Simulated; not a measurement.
# V_Zn in ZnO (P6_3mc), charge +1

Wanted: the geometry of V_Zn at charge +1 in ZnO (P6_3mc), and the states that it brings. We take a cell of 72 host atoms with 1 Zn taken out.

Program: an electronic-structure code. Level of theory: plane-wave PAW DFT, r2SCAN; relaxation and single points of a defect supercell at fixed charge in a uniform background. Results are calculated unless marked as measured.

## (1) Starting point

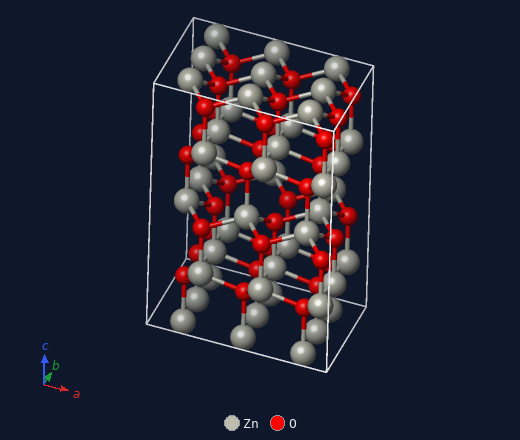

The starting structure, seen slightly off an axis (zinc light grey, oxygen red). Some periodic images of atoms are drawn too.

The cell holds 71 atoms: 35 Zn and 36 O. Cell: a = 9.705 Å, b = 9.705 Å, c = 10.424 Å, α = 90.0°, β = 90.0°, γ = 120.0°. It derives from ZnO (space group P6_3mc). Nearest the centre at fractional (0.444, 0.556, 0.500): O11 at 1.97 Å, O42 at 1.97 Å, O35 at 1.97 Å, O39 at 1.98 Å, Zn13 at 3.21 Å, Zn44 at 3.21 Å, Zn37 at 3.21 Å, Zn9 at 3.21 Å. The cell carries charge +1.

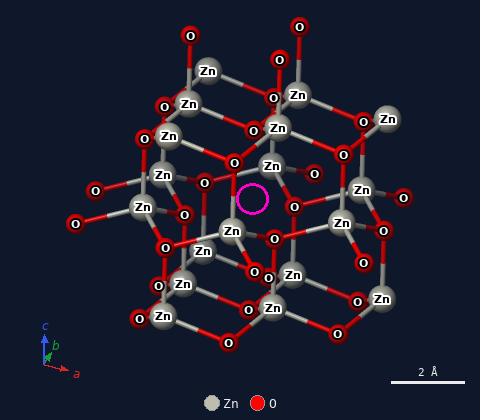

The atoms within 5 Å of the centre. A ring marks the centre wherever it is empty.

Coordinates:

```xyz
71
Lattice="9.7047 0.0000 0.0000 -4.8523 8.4045 0.0000 0.0000 0.0000 10.4244" Properties=species:S:1:pos:R:3 pbc="T T T"
Zn    1.6174    0.9338    2.6083
Zn    0.0000    1.8677    0.0022
O     1.6174    0.9338    4.5862
O     0.0000    1.8677    1.9801
Zn    1.6174    0.9338    7.8205
Zn    0.0000    1.8677    5.2144
O     1.6174    0.9338    9.7984
O     0.0000    1.8677    7.1923
Zn    0.0000    3.7353    2.6083
Zn   -1.6174    4.6692    0.0022
O     0.0000    3.7353    4.5862
O    -1.6174    4.6692    1.9801
Zn    0.0000    3.7353    7.8205
Zn   -1.6174    4.6692    5.2144
O     0.0000    3.7353    9.7984
O    -1.6174    4.6692    7.1923
Zn   -1.6174    6.5368    2.6083
Zn   -3.2349    7.4707    0.0022
O    -1.6174    6.5368    4.5862
O    -3.2349    7.4707    1.9801
Zn   -1.6174    6.5368    7.8205
Zn   -3.2349    7.4707    5.2144
O    -1.6174    6.5368    9.7984
O    -3.2349    7.4707    7.1923
Zn    4.8523    0.9338    2.6083
Zn    3.2349    1.8677    0.0022
O     4.8523    0.9338    4.5862
O     3.2349    1.8677    1.9801
Zn    4.8523    0.9338    7.8205
Zn    3.2349    1.8677    5.2144
O     4.8523    0.9338    9.7984
O     3.2349    1.8677    7.1923
Zn    3.2349    3.7353    2.6083
Zn    1.6174    4.6692    0.0022
O     3.2349    3.7353    4.5862
O     1.6174    4.6692    1.9801
Zn    3.2349    3.7353    7.8205
O     3.2349    3.7353    9.7984
O     1.6174    4.6692    7.1923
Zn    1.6174    6.5368    2.6083
Zn    0.0000    7.4707    0.0022
O     1.6174    6.5368    4.5862
O     0.0000    7.4707    1.9801
Zn    1.6174    6.5368    7.8205
Zn    0.0000    7.4707    5.2144
O     1.6174    6.5368    9.7984
O     0.0000    7.4707    7.1923
Zn    8.0872    0.9338    2.6083
Zn    6.4698    1.8677    0.0022
O     8.0872    0.9338    4.5862
O     6.4698    1.8677    1.9801
Zn    8.0872    0.9338    7.8205
Zn    6.4698    1.8677    5.2144
O     8.0872    0.9338    9.7984
O     6.4698    1.8677    7.1923
Zn    6.4698    3.7353    2.6083
Zn    4.8523    4.6692    0.0022
O     6.4698    3.7353    4.5862
O     4.8523    4.6692    1.9801
Zn    6.4698    3.7353    7.8205
Zn    4.8523    4.6692    5.2144
O     6.4698    3.7353    9.7984
O     4.8523    4.6692    7.1923
Zn    4.8523    6.5368    2.6083
Zn    3.2349    7.4707    0.0022
O     4.8523    6.5368    4.5862
O     3.2349    7.4707    1.9801
Zn    4.8523    6.5368    7.8205
Zn    3.2349    7.4707    5.2144
O     4.8523    6.5368    9.7984
O     3.2349    7.4707    7.1923
```

The host's dielectric constants go in as inputs: (5.30, 5.30, 5.34) for the electrons alone, (10.07, 10.07, 10.93) with the ions, from a response run on this crystal (DFPT, PBEsol) at that run's own cell.

The cell's shortest repeat is 9.7 Å.

Spin is on, and the cell's moment is fixed at 1 μB.

## (2) Relaxation, r2SCAN

Random displacements of about 0.05 Å break the site symmetry at the start, so that the relaxation can reach a distorted minimum if there is one. Forces are taken at one point at (¼, ¼, ¼). The cell holds 1 electron fewer than the neutral one, with a uniform background that keeps it neutral on the whole. The electron count is odd, so at least one spin is unpaired; this run locks the moment at 1 μB.

qp1_M1.relax/input.yaml reads:

```yaml
crystal:
  lattice:
    - [3.23489549, 0.0, 0.0]
    - [-1.61744775, 2.80150168, 0.0]
    - [0.0, 0.0, 5.2122085]
  atoms:
    - { symbol: Zn, position: [0.66666667, 0.33333333, 0.50041752] }
    - { symbol: Zn, position: [0.33333333, 0.66666667, 0.00041752] }
    - { symbol: O, position: [0.66666667, 0.33333333, 0.87989248] }
    - { symbol: O, position: [0.33333333, 0.66666667, 0.37989248] }
  supercell: [3, 3, 2]
  defects: [{ vacancy: 37 }]
total_charge: 1
basis:
  ecutwfc: 500
  xc_grid: 2
hamiltonian:
  xc: r2scan
  pseudopotentials: { kind: paw, paw: { folder: soft_1 } }
kpoints:
  mp_grid: { grid: [1, 1, 1], shift: [0.25, 0.25, 0.25] }
magnetization:
  spin_polarized: true
  initial_magnetization: 1
  spin_locking: { lock_magnetization: hard }
scf:
  occupations: { method: fixed }
  max_iter: 60
output:
  forces: true
  charged_corrections: { epsilon: [5.3, 5.3, 5.34], static_epsilon: [10.07, 10.07, 10.93] }
relax:
  f_tol: 0.02
  max_steps: 80
  random_displacement: { amplitude: 0.05, seed: 976 }
checkpoint:
  write: "../qp1_M1.relax.run"
  compress: false
  write_wavefunctions: true
  write_every: 100000
```

Command:

```console
$ dft run input.yaml --threads 4 --pin off --max-ram 15073MiB --backend cpu --events-out ev --progress --plain --runs-dir out
```

Numbers of over 12 decimals in the logs are rounded to 6 here.

The log of the run:

```text
[... repeated set-up lines and file paths are left out, and long positions are rounded to six places ...]
Warning: This run holds its total moment fixed (magnetization.spin_locking.lock_magnetization: hard) and mixes its density by anderson or broyden (scf.mixing.algorithm, typed or taken by auto). [...]
Engine: dft, aarch64-unknown-linux-gnu
Pseudopotentials: kind: paw
Pseudopotential: Zn, paw, valence charge 12, recommended cutoff 500 eV (meta_gga), soft_1/Zn.paw
Pseudopotential: O, paw, valence charge 6, recommended cutoff 500 eV (meta_gga), soft_1/O.paw
Functional definition: r2SCAN
  parameter k0 = 0.174
  parameter k1 = 0.065
  parameter a1 = 4.9479
  exchange = r2scan_x(k0 = k0, k1 = k1, a1 = a1)
  correlation = r2scan_c
Crystal: 71 atoms, lattice volume = 850.248 Å³
Basis set: ecut = 500 eV, 21561 PW (Γ), exchange–correlation on 144×144×160 points (8 copies of the dense FFT grid, shifted against one another)
Bands: 389, of which v1, the nominal top of the filled ones, is band 318 counted from 1 (317 counted from 0)
Symmetry: 1 space group operations
k-points: 1
Non-local potential: Zn, projectors of the file, l = 0: 2, l = 1: 2, l = 2: 3, l = 3: 1
Non-local potential: O, projectors of the file, l = 0: 2, l = 1: 2, l = 2: 1
PAW form: soft (Blöchl's): semilocal exchange-correlation on the pseudo side does not see the compensation charge
PAW frozen core: Zn, regenerated for the run's functional (the file was generated under x = pbe(κ = 0.804, μ = 0.219515), c = pbe(β = 0.066725))
PAW frozen core: O, regenerated for the run's functional (the file was generated under x = pbe(κ = 0.804, μ = 0.219515), c = pbe(β = 0.066725))
PAW one-centre angular grid: Zn, 590 points (default); XC on 160 Gauss nodes
PAW one-centre angular grid: O, 302 points (default); XC on 160 Gauss nodes
Initial density: superposition of atomic densities (chi_scale 0.1, normalization cell, long waves kept (reshape's long-wave potential 0.37 eV rms))
Starting moments: Σ|m| = 1 μB on 71 of 71 sites
Initial wavefunctions: pseudopotential atomic-orbital guess
Functional: x = r2scan, c = r2scan; τ floored in thin density (d = 2e-4 eV/Å³)
SCF iter   1: F=—  HF=-136913.689075 eV  |F-HF|=—  |Δ(HF+E_count)|=         —  Δρ=7.00e-2 (↑6.57e-2 ↓7.00e-2)  dr2=9.35e1  dr2_τ=4.72e-1  dr2_m=2.71e-1  M=1.000 μB ∫|m|=1.081 μB  β_m=1.20  ethr=3.10e-3  ⟨swp⟩=4.0  Hψ=2832  notcnv=0  defer=136
preconditioner: auto → Resta (q_TF=auto, 2.599 Å⁻¹)  ε∞=5.6  [insulator: Δε(μ)=0.204 eV  Ē_g=14.912 eV  n_scr=242 (ndim 8)  ℏωp=32.1 eV  f_vac=0.008  ε∞_Penn≈5.6]
spin=Collinear: Resta preconditioning applied to the charge; magnetization (m = ρ↑ − ρ↓) channel mixes plain (no charge-response kernel on spin).
SCF iter   2: F=—  HF=-136895.098922 eV  |F-HF|=—  |Δ(HF+E_count)|=    1.86e1  Δρ=4.01e-2 (↑3.85e-2 ↓4.01e-2)  dr2=4.09e1  dr2_τ=3.78e-1  dr2_m=2.08e-1  M=1.000 μB ∫|m|=1.225 μB  β_m=1.20  ethr=3.10e-3  ⟨swp⟩=2.0  Hψ=1426  notcnv=0  defer=137  κ⁻¹=1.0e0(r=1)
SCF iter   3: F=—  HF=-136892.730740 eV  |F-HF|=—  |Δ(HF+E_count)|=    2.37e0  Δρ=2.45e-2 (↑2.37e-2 ↓2.45e-2)  dr2=1.61e1  dr2_τ=2.49e-1  dr2_m=2.63e-2  M=1.000 μB ∫|m|=1.367 μB  β_m=1.20  ethr=3.10e-3  ⟨swp⟩=2.0  Hψ=1487  notcnv=0  defer=139  κ⁻¹=2.8e-1(r=2)
SCF iter   4: F=—  HF=-136891.173357 eV  |F-HF|=—  |Δ(HF+E_count)|=    1.56e0  Δρ=1.28e-2 (↑1.20e-2 ↓1.28e-2)  dr2=5.10e0  dr2_τ=5.68e-2  dr2_m=6.04e-2  M=1.000 μB ∫|m|=1.370 μB  β_m=1.20  ethr=2.54e-3  ⟨swp⟩=3.0  Hψ=1282  notcnv=0  defer=139  κ⁻¹=4.9e-2(r=3)
SCF iter   5: F=—  HF=-136890.940032 eV  |F-HF|=—  |Δ(HF+E_count)|=   2.33e-1  Δρ=1.16e-2 (↑8.47e-3 ↓1.16e-2)  dr2=3.19e0  dr2_τ=4.20e-2  dr2_m=1.39e-1  M=1.000 μB ∫|m|=1.681 μB  β_m=1.20  ethr=8.04e-4  ⟨swp⟩=2.0  Hψ=1454  notcnv=0  defer=139  κ⁻¹=2.1e-2(r=4)
SCF iter   6: F=—  HF=-136890.960639 eV  |F-HF|=—  |Δ(HF+E_count)|=   2.06e-2  Δρ=8.50e-3 (↑5.42e-3 ↓8.50e-3)  dr2=1.53e0  dr2_τ=1.81e-2  dr2_m=7.41e-2  M=1.000 μB ∫|m|=2.036 μB  β_m=1.20  ethr=5.02e-4  ⟨swp⟩=2.0  Hψ=1252  notcnv=0  defer=139  κ⁻¹=5.4e-3(r=5)
SCF iter   7: F=—  HF=-136891.099427 eV  |F-HF|=—  |Δ(HF+E_count)|=   1.39e-1  Δρ=5.29e-3 (↑5.29e-3 ↓5.05e-3)  dr2=8.93e-1  dr2_τ=9.00e-3  dr2_m=1.20e-2  M=1.000 μB ∫|m|=2.454 μB  β_m=1.20  ethr=2.41e-4  ⟨swp⟩=2.0  Hψ=1231  notcnv=0  defer=139  κ⁻¹=3.9e-3(r=6)
SCF iter   8: F=—  HF=-136891.212701 eV  |F-HF|=—  |Δ(HF+E_count)|=   1.13e-1  Δρ=3.53e-3 (↑3.53e-3 ↓3.50e-3)  dr2=3.13e-1  dr2_τ=3.54e-3  dr2_m=1.68e-2  M=1.000 μB ∫|m|=2.617 μB  β_m=1.20  ethr=1.41e-4  ⟨swp⟩=2.0  Hψ=1224  notcnv=0  defer=139  κ⁻¹=8.0e-4(r=7)
SCF iter   9: F=—  HF=-136891.325685 eV  |F-HF|=—  |Δ(HF+E_count)|=   1.13e-1  Δρ=5.44e-3 (↑5.44e-3 ↓2.72e-3)  dr2=5.52e-1  dr2_τ=6.23e-3  dr2_m=3.61e-2  M=1.000 μB ∫|m|=2.589 μB  β_m=1.20  ethr=4.93e-5  ⟨swp⟩=2.0  Hψ=1446  notcnv=0  defer=139  κ⁻¹=4.3e-4(r=8)
SCF iter  10: F=—  HF=-136891.358130 eV  |F-HF|=—  |Δ(HF+E_count)|=   3.24e-2  Δρ=4.82e-3 (↑4.82e-3 ↓2.08e-3)  dr2=4.53e-1  dr2_τ=4.71e-3  dr2_m=3.08e-2  M=1.000 μB ∫|m|=2.762 μB  β_m=1.20  ethr=4.93e-5  ⟨swp⟩=2.0  Hψ=1222  notcnv=0  defer=139  κ⁻¹=3.9e-4(r=8)
SCF iter  11: F=—  HF=-136891.342768 eV  |F-HF|=—  |Δ(HF+E_count)|=   1.54e-2  Δρ=2.29e-3 (↑2.29e-3 ↓2.03e-3)  dr2=2.09e-1  dr2_τ=1.16e-3  dr2_m=3.30e-3  M=1.000 μB ∫|m|=2.882 μB  β_m=1.20  ethr=4.93e-5  ⟨swp⟩=2.0  Hψ=1254  notcnv=0  defer=139  κ⁻¹=1.3e-3(r=8)
SCF iter  12: F=—  HF=-136891.352424 eV  |F-HF|=—  |Δ(HF+E_count)|=   9.66e-3  Δρ=1.71e-3 (↑1.71e-3 ↓1.69e-3)  dr2=4.07e-2  dr2_τ=9.04e-4  dr2_m=9.82e-3  M=1.000 μB ∫|m|=2.820 μB  β_m=1.20  ethr=3.29e-5  ⟨swp⟩=2.0  Hψ=995  notcnv=0  defer=139  κ⁻¹=3.7e-3(r=8)
SCF iter  13: F=—  HF=-136891.384889 eV  |F-HF|=—  |Δ(HF+E_count)|=   3.25e-2  Δρ=9.98e-4 (↑9.42e-4 ↓9.98e-4)  dr2=1.82e-2  dr2_τ=1.73e-4  dr2_m=1.23e-3  M=1.000 μB ∫|m|=2.773 μB  β_m=1.20  ethr=6.41e-6  ⟨swp⟩=2.5  Hψ=1272  notcnv=0  defer=139  κ⁻¹=2.0e-3(r=8)
SCF iter  14: F=—  HF=-136891.389214 eV  |F-HF|=—  |Δ(HF+E_count)|=   4.33e-3  Δρ=1.03e-3 (↑1.03e-3 ↓6.02e-4)  dr2=1.80e-2  dr2_τ=2.34e-4  dr2_m=1.78e-3  M=1.000 μB ∫|m|=2.772 μB  β_m=1.20  ethr=2.87e-6  ⟨swp⟩=2.0  Hψ=1270  notcnv=0  defer=139  κ⁻¹=2.8e-3(r=8)
SCF iter  15: F=—  HF=-136891.389668 eV  |F-HF|=—  |Δ(HF+E_count)|=   4.54e-4  Δρ=1.21e-3 (↑1.21e-3 ↓4.62e-4)  dr2=1.96e-2  dr2_τ=3.14e-4  dr2_m=3.16e-3  M=1.000 μB ∫|m|=2.784 μB  β_m=1.20  ethr=2.84e-6  ⟨swp⟩=2.0  Hψ=1239  notcnv=0  defer=139  κ⁻¹=5.7e-4(r=8)
[...]
SCF iter   9: F=—  HF=-136892.585042 eV  |F-HF|=—  |Δ(HF+E_count)|=   1.35e-7  Δρ=4.53e-6 (↑4.53e-6 ↓3.60e-6)  dr2=5.17e-7  dr2_τ=5.76e-9  dr2_m=3.72e-8  M=1.000 μB ∫|m|=2.487 μB  β_m=1.20  ethr=1.61e-10  ⟨swp⟩=2.0  Hψ=1251  notcnv=0  defer=128  κ⁻¹=8.6e-5(r=8)
SCF iter  10: F=—  HF=-136892.585042 eV  |F-HF|=—  |Δ(HF+E_count)|=   6.67e-8  Δρ=2.89e-6 (↑2.66e-6 ↓2.89e-6)  dr2=2.66e-7  dr2_τ=2.54e-9  dr2_m=1.51e-8  M=1.000 μB ∫|m|=2.487 μB  β_m=1.20  ethr=8.15e-11  ⟨swp⟩=2.0  Hψ=927  notcnv=0  defer=128  κ⁻¹=8.9e-5(r=8)
SCF iter  11: F=—  HF=-136892.585042 eV  |F-HF|=—  |Δ(HF+E_count)|=   5.46e-8  Δρ=2.12e-6 (↑2.12e-6 ↓1.60e-6)  dr2=9.40e-8  dr2_τ=1.51e-9  dr2_m=1.09e-8  M=1.000 μB ∫|m|=2.487 μB  β_m=1.20  ethr=1.57e-11  ⟨swp⟩=2.0  Hψ=2080  notcnv=0  κ⁻¹=9.1e-5(r=8)
SCF iter  12: F=—  HF=-136892.585042 eV  |F-HF|=—  |Δ(HF+E_count)|=   1.18e-8  Δρ=1.45e-6 (↑9.29e-7 ↓1.45e-6)  dr2=3.56e-8  dr2_τ=6.16e-10  dr2_m=4.37e-9  M=1.000 μB ∫|m|=2.487 μB  β_m=1.20  ethr=1.48e-11  ⟨swp⟩=3.0  Hψ=1879  notcnv=0  κ⁻¹=3.8e-5(r=8)
SCF iter  13: F=—  HF=-136892.585042 eV  |F-HF|=—  |Δ(HF+E_count)|=   6.58e-9  Δρ=9.76e-7 (↑8.21e-7 ↓9.76e-7)  dr2=2.00e-8  dr2_τ=3.21e-10  dr2_m=2.37e-9  M=1.000 μB ∫|m|=2.487 μB  β_m=1.20  ethr=5.60e-12  ⟨swp⟩=2.0  Hψ=1421  notcnv=0  κ⁻¹=8.9e-5(r=8)
SCF iter  14: F=-136892.585042 eV  HF=-136892.585042 eV  |F-HF|=1.46e-9  |Δ(HF+E_count)|=   5.47e-9  Δρ=8.41e-7 (↑4.32e-7 ↓8.41e-7)  dr2=1.03e-8  dr2_τ=1.44e-10  dr2_m=1.11e-9  M=1.000 μB ∫|m|=2.487 μB  ethr=3.15e-12  ⟨swp⟩=2.0  Hψ=1421  notcnv=0
SCF 7 converged in 14 iterations: F = -136892.585042 eV  dr2 = 1.03e-8
relax step   7: F+E_penalty+E_count = -136892.58504168 eV  Δ(F+E_penalty+E_count) = -2.918e-4 eV  max|allowed force component| = 1.789e-3 eV/Å  Δτ_max = 0.0026 Å  (14 SCF iters, accepted)
NSCF: frozen V_eff on 1 k-points
the band table was solved once a step of the walk had ended and its energy, with any forces and stress, was formed, with the checks that follow a solve (3036 applications of the Hamiltonian). They found nothing against the state; [...]
iter 1 solved again at ethr=1.52e-12 eV; its pass at ethr=3.10e-3 eV (dr2=9.68e-9 eV) is discarded
SCF iter   1: F=—  HF=-136892.585042 eV  |F-HF|=—  |Δ(HF+E_count)|=         —  Δρ=8.41e-7 (↑4.32e-7 ↓8.41e-7)  dr2=1.03e-8  dr2_τ=1.44e-10  dr2_m=1.11e-9  M=1.000 μB ∫|m|=2.487 μB  β_m=1.20  ethr=1.52e-12  ⟨swp⟩=2.0  Hψ=2775  notcnv=0
SCF iter   2: F=-136892.585042 eV  HF=-136892.585042 eV  |F-HF|=8.73e-11  |Δ(HF+E_count)|=   2.85e-9  Δρ=5.65e-7 (↑4.09e-7 ↓5.65e-7)  dr2=8.13e-9  dr2_τ=4.26e-11  dr2_m=2.88e-10  M=1.000 μB ∫|m|=2.487 μB  ethr=1.52e-12  ⟨swp⟩=2.0  Hψ=1421  notcnv=0
SCF 8 converged in 2 iterations: F = -136892.585042 eV  dr2 = 8.13e-9
NSCF: frozen V_eff on 1 k-points
the band table was solved once a step of the walk had ended and its energy, with any forces and stress, was formed, with the checks that follow a solve (2204 applications of the Hamiltonian). They found nothing against the state; [...]
SCF converged after 2 iterations
Stability not checked: this state was not tested for a lower state beside it, because the mixer in use, unlike msr1, does not test its closes by its own steps (another_mixer; see scf.mixing.algorithm and scf.lower_state_search)
Magnetization: 1.0000 μB (318.0000 up, 317.0000 down)
Absolute magnetization: 2.5418 μB (∫|ρ↑−ρ↓|, with the PAW one-centre terms)
Spin contamination: 0.7213 ħ² per cell (⟨S²⟩ above its minimum at these occupations)
Per-site moments (μB) at R_I (Å): [(0.00298297, 0.811665), (0.00717198, 0.812115), (0.020042, 0.811246), [... 68 left out ...]
Free energy (F): -136892.585042 eV
Harris-Foulkes:  -136892.585042 eV  (|F-HF|=8.73e-11)
Internal energy: -136892.585042 eV  (E = F + TS)
E sigma→0 (E₀):  -136892.585042 eV
Fermi energy:    6.310044 (↑ 6.310044, ↓ 6.307252) eV
--- Per-component energies (eV) ---
  E_band       = 599.156054
  E_kinetic    = 11164.668436
  E_local      = -79797.559171  (includes V_loc(G=0)·N_el)
  E_nonlocal   = 30952.832792
  E_hartree    = 30181.068560
  E_xc         = -4963.465901
  E_vxc        = -5419.851577  (∫ρ·V_xc dr)
  E_paw        = -73061.969650  (= ΣΔE_a)
  E_vpaw       = -16984.112021  (= ΣTr[D̂ρ^β])
  E_aug_tail   = 0.011648  (compensation charges beyond the density's cutoff)
  E_vtau       = 321.025560  (kinetic-family band-sum trace: ∫τ·v_τ [+ j·A + Jᵃ·Aᵃ] dr)
  E_ewald      = -51360.630286
  E_core_change = -7.541471  (= ΣΔE_core)
  E_smearing   = -0.000000  (= −TS)
  E_closure    = 0.000000  (closes the sum)
  E_deformation_potential = 13.852491  (in the stress; not in F)
  Σ components = -136892.585042   (vs F -136892.585042, Δ=0.00e0)
--- Forces (eV/Å), atoms counted from 1 ---
  atom   1  Zn     0.00037295     0.00064801     0.00042842
  atom   2  Zn     0.00033515    -0.00011869     0.00052898
  [... 6 atoms left out ...]
  atom   9  Zn    -0.00000346     0.00077261     0.00136502
  [... 1 atom left out ...]
  atom  11  O      0.00032323     0.00069418    -0.00065309
  [... 1 atom left out ...]
  atom  13  Zn     0.00080200     0.00059127     0.00072544
  [... 19 atoms left out ...]
  atom  33  Zn     0.00003364     0.00018626     0.00159878
  [... 1 atom left out ...]
  atom  35  O     -0.00072312     0.00021539    -0.00065239
  [... 1 atom left out ...]
  atom  37  Zn     0.00054569     0.00042305     0.00029518
  [... 1 atom left out ...]
  atom  39  O     -0.00010441    -0.00025934     0.00044596
  atom  40  Zn    -0.00009125    -0.00028908     0.00023149
  [... 1 atom left out ...]
  atom  42  O     -0.00053181     0.00028162     0.00030040
  [... 1 atom left out ...]
  atom  44  Zn     0.00050635    -0.00037953     0.00079246
  [... 27 atoms left out ...]
  max |Σ_I F_I| component: 2.68e-2 eV/Å
--- Charged-cell corrections in eV (Makov–Payne, q = +1.000 e, ε = [10.070, 10.070, 10.930]) ---
  F (periodic)     = -136892.585042  (uncorrected; the corrections below are reported, never added to it)
  E_corr1          = +0.209311  (monopole, q²α_M/2ε̄L, of the cell on which ε is isotropic)
  F Makov-Payne    = -136892.375730  (F + E_corr1; no measured alignment; for a localised charge, not one spread in a band: unchecked)
  no potential alignment in this run, which stands beside a crystal: run the host's input off dft write-host-input, and read the two finished runs by dft place-levels (neither reads a slab, a wire or a sheet, whose cell leaves a vacuum)
--- Band table (eV) ---
  k-point 0 ↑: bands = ["-12.4640", "-12.3518", "-12.3285", "-12.2747", [... 381 left out ...] "17.2806", "17.3815", "17.5191", "17.5385"]
  k-point 0 ↓: bands = ["-12.4282", "-12.3257", "-12.2973", "-12.2271", [... 381 left out ...] "17.2840", "17.3922", "17.5198", "17.5408"]
--- Relaxed structure (7 steps of the walk, 7 accepted, 0 SCFs on fresh bases) ---
  F+E_penalty+E_count = -136892.58504168 eV   max|allowed force component| = 1.789e-3 eV/Å
  atoms:
    - { symbol: Zn, position: [0.222678, 0.111674, 0.249580] }
    - { symbol: Zn, position: [0.110519, 0.221796, -0.000510] }
    [... 6 atoms left out ...]
    - { symbol: Zn, position: [0.225846, 0.446332, 0.251903] }
    [... 1 atom left out ...]
    - { symbol: O, position: [0.201085, 0.434870, 0.433917] }
    [... 1 atom left out ...]
    - { symbol: Zn, position: [0.222925, 0.444344, 0.747294] }
    [... 19 atoms left out ...]
    - { symbol: Zn, position: [0.554993, 0.445547, 0.252439] }
    [... 1 atom left out ...]
    - { symbol: O, position: [0.566808, 0.433948, 0.434302] }
    [... 1 atom left out ...]
    - { symbol: Zn, position: [0.556133, 0.444605, 0.746830] }
    [... 1 atom left out ...]
    - { symbol: O, position: [0.444324, 0.554571, 0.706521] }
    - { symbol: Zn, position: [0.553880, 0.774236, 0.251140] }
    [... 1 atom left out ...]
    - { symbol: O, position: [0.565608, 0.799785, 0.433230] }
    [... 1 atom left out ...]
    - { symbol: Zn, position: [0.555492, 0.776613, 0.747451] }
    [... 27 atoms left out ...]
```

Elapsed: 11 min, on 4 threads of Arm Neoverse V2, shared host; peak memory 4.9 GiB.

(Continued in part 2 of 2.)

[Logs are printed without paths, hosts, clocks, repeated set-up lines and the standing remarks that a program may print on its own settings, such as how far it seeks lower states.]

[Hosts, paths, dates, database ids (printed as entryN), source tags and the programs' standing remarks are cut or masked in the printed files.]

[A defect's name tells the site on which it was built; relaxed atoms can leave that site.]

[For some hosts the program warned that the k-mesh of the response run may be too coarse for force constants and the static dielectric constant; such warnings are not shown here.]
